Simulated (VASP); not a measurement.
# YAlCu seen along its three axes

YAlCu, hexagonal, space group P6̄2m (No. 189), with a = 7.018 Å and c = 3.750 Å. The picture shows the structure after relaxing cell and atoms with PBEsol with D3(BJ) dispersion in VASP.

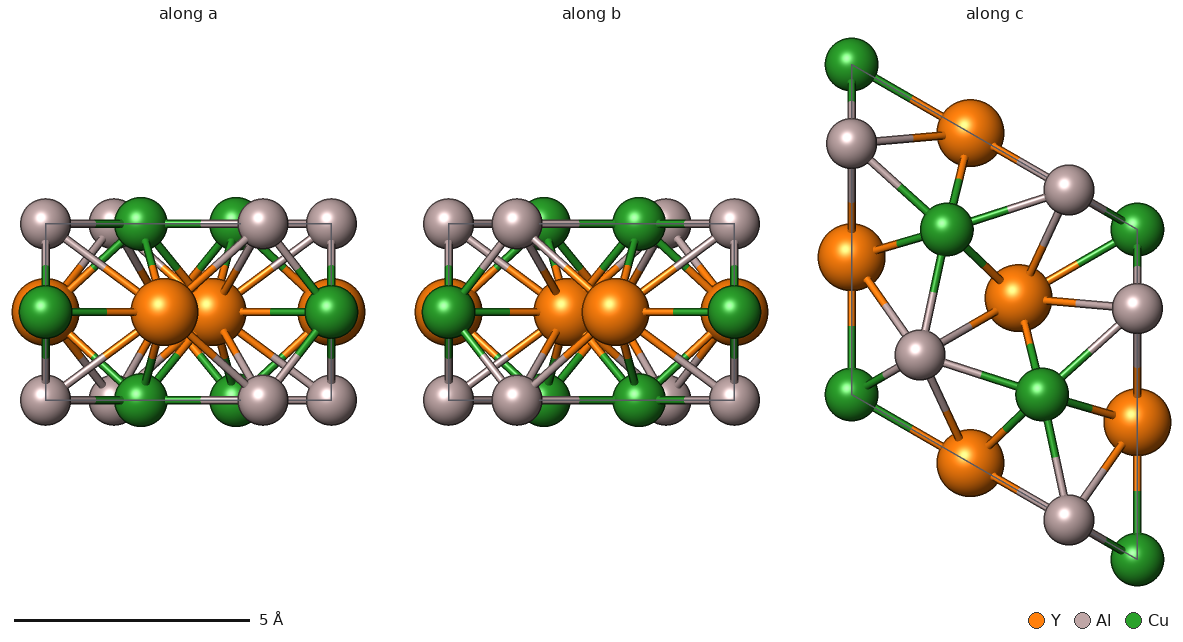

Down c the outline of the cell is a rhombus with angles of 60° and 120°, 7.02 Å on a side. The other two views show the cell's height c = 3.75 Å.

Atoms that lie behind one another merge in such a view: the 23 balls drawn show at 16 places down a, 16 places down b and 16 places down c.

The run (VASP, cell relaxation, PBEsol+D3(BJ), YAlCu, 9 atoms, k-mesh 5×5×7, cutoff 400 eV) took 7.3 min on 8 MPI ranks of Intel Xeon 6975P-C (Granite Rapids), shared host.
